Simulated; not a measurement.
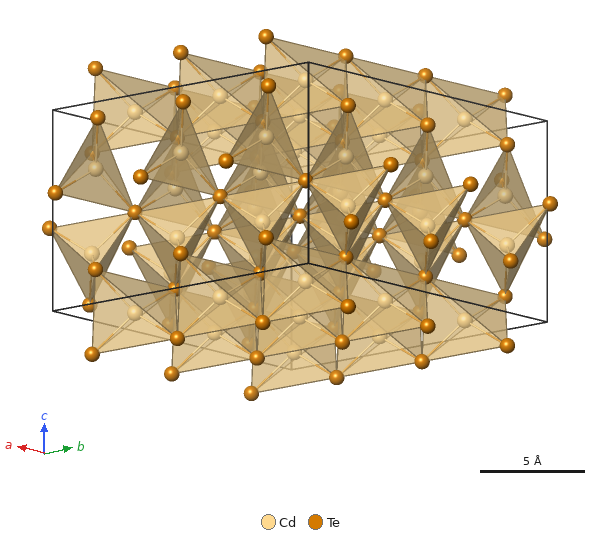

Fig. 1: The structure as given in the input (polyhedral view of the cell of the calculation, seen at an oblique angle; polyhedra are completed across the faces of the cell). An atom can appear more than once, as a periodic image.

## Single-point calculation of CdTe (part 1 of 2)

The run: single-point calculation of CdTe (P3₁21, 54 atoms in the cell). Method and program: DFT PBE, scalar-relativistic, plane waves, PAW, no spin polarisation.

The structure derives from a Materials Project entry.

**Input file**
```yaml
crystal:
  lattice:
    - [13.872079, 0.0, 0.0]
    - [-6.936039, 12.013573, 0.0]
    - [0.0, 0.0, 10.500072]
  atoms:
    - { symbol: Cd, position: [0.168706, 0.0, 0.333333] }
    - { symbol: Cd, position: [0.168706, 0.333333, 0.333333] }
    - { symbol: Cd, position: [0.168706, 0.666667, 0.333333] }
    - { symbol: Cd, position: [0.502039, 0.0, 0.333333] }
    - { symbol: Cd, position: [0.502039, 0.333333, 0.333333] }
    - { symbol: Cd, position: [0.502039, 0.666667, 0.333333] }
    - { symbol: Cd, position: [0.835372, 0.0, 0.333333] }
    - { symbol: Cd, position: [0.835372, 0.333333, 0.333333] }
    - { symbol: Cd, position: [0.835372, 0.666667, 0.333333] }
    - { symbol: Cd, position: [0.0, 0.168706, 0.666667] }
    - { symbol: Cd, position: [0.0, 0.502039, 0.666667] }
    - { symbol: Cd, position: [0.0, 0.835372, 0.666667] }
    - { symbol: Cd, position: [0.333333, 0.168706, 0.666667] }
    - { symbol: Cd, position: [0.333333, 0.502039, 0.666667] }
    - { symbol: Cd, position: [0.333333, 0.835372, 0.666667] }
    - { symbol: Cd, position: [0.666667, 0.168706, 0.666667] }
    - { symbol: Cd, position: [0.666667, 0.502039, 0.666667] }
    - { symbol: Cd, position: [0.666667, 0.835372, 0.666667] }
    - { symbol: Cd, position: [0.164628, 0.164628, 0.0] }
    - { symbol: Cd, position: [0.164628, 0.497961, 0.0] }
    - { symbol: Cd, position: [0.164628, 0.831294, 0.0] }
    - { symbol: Cd, position: [0.497961, 0.164628, 0.0] }
    - { symbol: Cd, position: [0.497961, 0.497961, 0.0] }
    - { symbol: Cd, position: [0.497961, 0.831294, 0.0] }
    - { symbol: Cd, position: [0.831294, 0.164628, 0.0] }
    - { symbol: Cd, position: [0.831294, 0.497961, 0.0] }
    - { symbol: Cd, position: [0.831294, 0.831294, 0.0] }
    - { symbol: Te, position: [0.167548, 0.0, 0.833333] }
    - { symbol: Te, position: [0.167548, 0.333333, 0.833333] }
    - { symbol: Te, position: [0.167548, 0.666667, 0.833333] }
    - { symbol: Te, position: [0.500881, 0.0, 0.833333] }
    - { symbol: Te, position: [0.500881, 0.333333, 0.833333] }
    - { symbol: Te, position: [0.500881, 0.666667, 0.833333] }
    - { symbol: Te, position: [0.834214, 0.0, 0.833333] }
    - { symbol: Te, position: [0.834214, 0.333333, 0.833333] }
    - { symbol: Te, position: [0.834214, 0.666667, 0.833333] }
    - { symbol: Te, position: [0.0, 0.167548, 0.166667] }
    - { symbol: Te, position: [0.0, 0.500881, 0.166667] }
    - { symbol: Te, position: [0.0, 0.834214, 0.166667] }
    - { symbol: Te, position: [0.333333, 0.167548, 0.166667] }
    - { symbol: Te, position: [0.333333, 0.500881, 0.166667] }
    - { symbol: Te, position: [0.333333, 0.834214, 0.166667] }
    - { symbol: Te, position: [0.666667, 0.167548, 0.166667] }
    - { symbol: Te, position: [0.666667, 0.500881, 0.166667] }
    - { symbol: Te, position: [0.666667, 0.834214, 0.166667] }
    - { symbol: Te, position: [0.165786, 0.165786, 0.5] }
    - { symbol: Te, position: [0.165786, 0.499119, 0.5] }
    - { symbol: Te, position: [0.165786, 0.832452, 0.5] }
    - { symbol: Te, position: [0.499119, 0.165786, 0.5] }
    - { symbol: Te, position: [0.499119, 0.499119, 0.5] }
    - { symbol: Te, position: [0.499119, 0.832452, 0.5] }
    - { symbol: Te, position: [0.832452, 0.165786, 0.5] }
    - { symbol: Te, position: [0.832452, 0.499119, 0.5] }
    - { symbol: Te, position: [0.832452, 0.832452, 0.5] }
basis:
  ecutwfc: 420
  fft_grid_basis: typed
kpoints:
  mp_grid: { grid: [3, 3, 1] }
hamiltonian:
  xc: pbe
  pseudopotentials: { kind: paw }
scf:
  occupations: { method: gaussian, width: 0.05 }
output:
  forces: true
  stress: false
  eigenvalues: true
  bader: false
  write_density: true
  volumetric_format: npy
```

Command:
```bash
dft run input.yaml --threads 8 --pin off --max-ram 16384MiB --backend cpu --events-out ev --progress --plain --runs-dir out
```

**The program's output**
```
Warning: the atoms were moved onto the symmetric positions of the space group found under crystal.symmetry.tolerance 1.0e-5 (fractional; no operation is sought that the atoms, as they stand in a round, miss by more than twice it, and no atom is moved by as much as it), and the run uses the moved positions. Before a round's move an operation carried an atom to 1.60e-5 Å from where it should land, the largest such distance. Atom 1 (counting from 0) moved farthest, by 8.74e-6 Å; the longest move in fractions of the cell, of whichever atom, is 0.05 of the tolerance, in 1 round. To run the atoms as typed, lower crystal.symmetry.tolerance until the operations that they miss are no longer found, or set crystal.symmetry.detect: false (a key that needs symmetry detection or time reversal refuses this as the deck is read). The positions used, in the order of the run's atom list: position: [0.16870566666666667, 0.0, 0.33333333333333337]; position: [0.16870566666666667, 0.3333333333333333, 0.33333333333333337]; position: [0.16870566666666667, 0.6666666666666666, 0.33333333333333337]; position: [0.502039, 0.0, 0.33333333333333337]; position: [0.502039, 0.3333333333333333, 0.33333333333333337]; position: [0.502039, 0.6666666666666666, 0.33333333333333337]; position: [0.8353723333333334, 0.0, 0.33333333333333337]; position: [0.8353723333333334, 0.3333333333333333, 0.33333333333333337]; position: [0.8353723333333334, 0.6666666666666666, 0.33333333333333337]; position: [0.0, 0.16870566666666667, 0.6666666666666666]; position: [0.0, 0.502039, 0.6666666666666666]; position: [0.0, 0.8353723333333334, 0.6666666666666666]; position: [0.3333333333333333, 0.16870566666666667, 0.6666666666666666]; position: [0.3333333333333333, 0.502039, 0.6666666666666666]; position: [0.3333333333333333, 0.8353723333333334, 0.6666666666666666]; position: [0.6666666666666666, 0.16870566666666667, 0.6666666666666666]; position: [0.6666666666666666, 0.502039, 0.6666666666666666]; position: [0.6666666666666666, 0.8353723333333334, 0.6666666666666666]; position: [0.16462766666666664, 0.16462766666666664, 0.0]; position: [0.16462766666666664, 0.497961, 0.0]; position: [0.16462766666666664, 0.8312943333333334, 0.0]; position: [0.497961, 0.16462766666666664, 0.0]; position: [0.497961, 0.497961, 0.0]; position: [0.497961, 0.8312943333333334, 0.0]; position: [0.8312943333333334, 0.16462766666666664, 0.0]; position: [0.8312943333333334, 0.497961, 0.0]; position: [0.8312943333333334, 0.8312943333333334, 0.0]; position: [0.16754766666666668, 0.0, 0.8333333333333334]; position: [0.16754766666666668, 0.3333333333333333, 0.8333333333333334]; position: [0.16754766666666668, 0.6666666666666666, 0.8333333333333334]; position: [0.500881, 0.0, 0.8333333333333334]; position: [0.500881, 0.3333333333333333, 0.8333333333333334]; position: [0.500881, 0.6666666666666666, 0.8333333333333334]; position: [0.8342143333333334, 0.0, 0.8333333333333334]; position: [0.8342143333333334, 0.3333333333333333, 0.8333333333333334]; position: [0.8342143333333334, 0.6666666666666666, 0.8333333333333334]; position: [0.0, 0.16754766666666668, 0.16666666666666666]; position: [0.0, 0.500881, 0.16666666666666666]; position: [0.0, 0.8342143333333334, 0.16666666666666666]; position: [0.3333333333333333, 0.16754766666666668, 0.16666666666666666]; position: [0.3333333333333333, 0.500881, 0.16666666666666666]; position: [0.3333333333333333, 0.8342143333333334, 0.16666666666666666]; position: [0.6666666666666666, 0.16754766666666668, 0.16666666666666666]; position: [0.6666666666666666, 0.500881, 0.16666666666666666]; position: [0.6666666666666666, 0.8342143333333334, 0.16666666666666666]; position: [0.16578566666666664, 0.16578566666666664, 0.5]; position: [0.16578566666666664, 0.499119, 0.5]; position: [0.16578566666666664, 0.8324523333333333, 0.5]; position: [0.499119, 0.16578566666666664, 0.5]; position: [0.499119, 0.499119, 0.5]; position: [0.499119, 0.8324523333333333, 0.5]; position: [0.8324523333333333, 0.16578566666666664, 0.5]; position: [0.8324523333333333, 0.499119, 0.5]; position: [0.8324523333333333, 0.8324523333333333, 0.5]; The lattice was moved too: crystal.lattice keeps the space group found at crystal.symmetry.tolerance 1.0e-5 only nearly: the operation that it misses by the most changes a squared length by the fraction 8.32e-8. The run uses the lattice that is a stretch of the typed one, with no rotation, onto the one that keeps every operation to a double's rounding (on a very oblique basis the stretch itself rounds by more); the deck's lattice vector that moved farthest moved by 3.07e-7 Å. To run the lattice as typed, set crystal.symmetry.tolerance under 1.52e-8, the least fraction by which an operation that the lattice misses changes a squared length (the same key also sets how far an atom may lie from its image, so lowering it can lose operations that the atoms keep only within it), or set crystal.symmetry.detect: false, as for the atoms. crystal.lattice made exact, in Å and degrees: [[13.872079105479223, -2.8867513448736284e-7, 0.0], [-6.936039302739612, 12.013573052989885, 0.0], [0.0, 0.0, 10.500072]]. Pasted over the deck's crystal.lattice, beside positions in fractional coordinates, it runs the same cell (given as lengths and angles, that cell in the form's own orientation, a rigid turn of the misfit's size from the one run here, for which a checkpoint.post_process_only pass over this run's state can be refused: where this run relaxes nothing, give such a pass this deck's own crystal.lattice, as typed; behind a relaxation, as crystal.lattice, the state's own cell, identity.cell in its checkpoint.json), and a matrix so pasted ends this notice, except on a very skew basis of the lattice, where the rounding of the pasted numbers themselves can read as a misfit: the cell is then moved again, and that move is told again. The lattice as run is in this notice's lattice.as_run_ang field (Run.prep()["deck_notices"] in Python, the deck_notice line of an events file, deck_notices of dft run --dry-run=json, or deck_notices in record.json in the deck's checkpoint.write directory).
Engine: dft, aarch64-unknown-linux-gnu
Pseudopotentials: kind: paw
Pseudopotential: Cd, paw, valence charge 20, recommended cutoff 420 eV (normal), Cd.paw
Pseudopotential: Te, paw, valence charge 16, recommended cutoff 420 eV (normal), Te.paw
Functional definition: PBE
  parameter kappa = 0.804
  parameter beta = 0.06672455060314922
  exchange = pbe_x(kappa = kappa, mu = beta*pi^2/3)
  correlation = pbe_c(beta = beta)
Crystal: 54 atoms, lattice volume = 1749.871 Å³
Basis set: ecut = 420 eV, 34145 PW (Γ), exchange–correlation on 192×192×144 points (8 copies of the dense FFT grid, shifted against one another)
Bands: 584, of which v1, the nominal top of the filled ones, is band 486 counted from 1 (485 counted from 0)
Symmetry: 54 space group operations
Space group: P3121 (ITA 152), of the structure as read, at distance tolerance 1.2e-4 Å
k-points: 3 of 9 (time reversal used)
Non-local potential: Cd, projectors of the file, l = 0: 3, l = 1: 2, l = 2: 2, l = 3: 1
Non-local potential: Te, projectors of the file, l = 0: 2, l = 1: 2, l = 2: 2, l = 3: 2
PAW form: soft (Blöchl's): semilocal exchange-correlation on the pseudo side does not see the compensation charge
PAW one-centre angular grid: Cd, 590 points (default); XC on 64 Gauss nodes
PAW one-centre angular grid: Te, 590 points (default); XC on 64 Gauss nodes
Initial density: superposition of atomic densities (neutral atoms: chi_scale 0, normalization atom), corrected by the library's trained network
Initial wavefunctions: pseudopotential atomic-orbital guess
Functional: x = pbe(κ = 0.804, μ = 0.2195149727645171), c = pbe(β = 0.06672455060314922)
SCF iter   1: F=—  HF=-411347.683915 eV  |F-HF|=—  |Δ(HF+E_count)|=         —  Δρ=1.13e-3  dr2=3.36e-2  ethr=1.77e-3  ⟨swp⟩=6.0  Hψ=6248  notcnv=0  defer=112
preconditioner: auto → LDOS  [insulator: Δε(μ)=0.930 eV  Ē_g=10.917 eV  σ=0.050 eV  W_gap=0.71  n_scr=464 (ndim 8)  ℏωp=19.6 eV  f_vac=0.061  D(μ)=9.96/eV (n_scr^D=26)  ε∞_Penn≈4.2  β→1.0]
SCF iter   2: F=—  HF=-411347.695468 eV  |F-HF|=—  |Δ(HF+E_count)|=   1.16e-2  Δρ=5.61e-4  dr2=9.18e-3  ethr=3.45e-6  ⟨swp⟩=3.0  Hψ=3384  notcnv=0  defer=235
SCF iter   3: F=—  HF=-411347.692872 eV  |F-HF|=—  |Δ(HF+E_count)|=   2.60e-3  Δρ=2.48e-4  dr2=9.42e-4  ethr=9.45e-7  ⟨swp⟩=3.0  Hψ=2943  notcnv=0  defer=172
automatic band count: iteration 3 solves 563 bands in place of 584: the levels show a gap, and the empty bands left out lie too high to hold charge; the band table lists the bands solved (type scf.n_extra_bands for more)
SCF iter   4: F=—  HF=-411347.692798 eV  |F-HF|=—  |Δ(HF+E_count)|=   7.41e-5  Δρ=4.86e-5  dr2=3.16e-5  ethr=9.69e-8  ⟨swp⟩=2.0  Hψ=2942  notcnv=0  defer=172
SCF iter   5: F=—  HF=-411347.693443 eV  |F-HF|=—  |Δ(HF+E_count)|=   6.45e-4  Δρ=1.17e-5  dr2=2.34e-6  ethr=3.26e-9  ⟨swp⟩=2.0  Hψ=2862  notcnv=0  defer=172
SCF iter   6: F=—  HF=-411347.693442 eV  |F-HF|=—  |Δ(HF+E_count)|=   1.37e-7  Δρ=2.76e-6  dr2=1.13e-7  ethr=2.40e-10  ⟨swp⟩=2.0  Hψ=2619  notcnv=0  defer=172
SCF iter   7: F=-411347.693443 eV  HF=-411347.693443 eV  |F-HF|=1.80e-9  |Δ(HF+E_count)|=   8.29e-8  Δρ=5.52e-7  dr2=4.82e-9  ethr=1.03e-11  ⟨swp⟩=11.7  Hψ=7516  notcnv=0
SCF 1 converged in 7 iterations: F = -411347.693443 eV  dr2 = 4.82e-9
  greatest PAW one-centre occupation: 1.000 electrons in one spin orbital (limit 2), on the Cd atom at site 26 (counted from 0), in its partial waves of l = 0
SCF converged after 7 iterations
Free energy (F): -411347.693443 eV
Harris-Foulkes:  -411347.693443 eV  (|F-HF|=1.80e-9)
Internal energy: -411347.681992 eV  (E = F + TS)
E sigma→0 (E₀):  -411347.687717 eV
Entropy (-TS):   -0.011451 eV (-0.212 meV/atom)
Fermi energy:    8.224600 eV
--- Per-component energies (eV) ---
  E_band       = -20693.670042
  E_kinetic    = 18483.025705
  E_local      = -137170.354896  (includes V_loc(G=0)·N_el)
  E_nonlocal   = -7470.923765
  E_hartree    = 69552.918971
  E_xc         = -8110.447424
  E_vxc        = -8772.491825  (∫ρ·V_xc dr)
  E_paw        = -236145.118196  (= ΣΔE_a)
  E_vpaw       = -24868.741214  (= ΣTr[D̂ρ^β])
  E_aug_tail   = -0.004481  (compensation charges beyond the density's cutoff)
  E_ewald      = -110486.777906
  E_smearing   = -0.011451  (= −TS)
  E_closure    = -0.000000  (closes the sum)
  Σ components = -411347.693443   (vs F -411347.693443, Δ=0.00e0)
```

Timing: a run of the calculation behind this (54 atoms in its input) needed 85 s of wall time on 8 threads of Arm Neoverse V1, with a peak memory of 9.7 GiB. The host was shared with other jobs. The program was a development build.
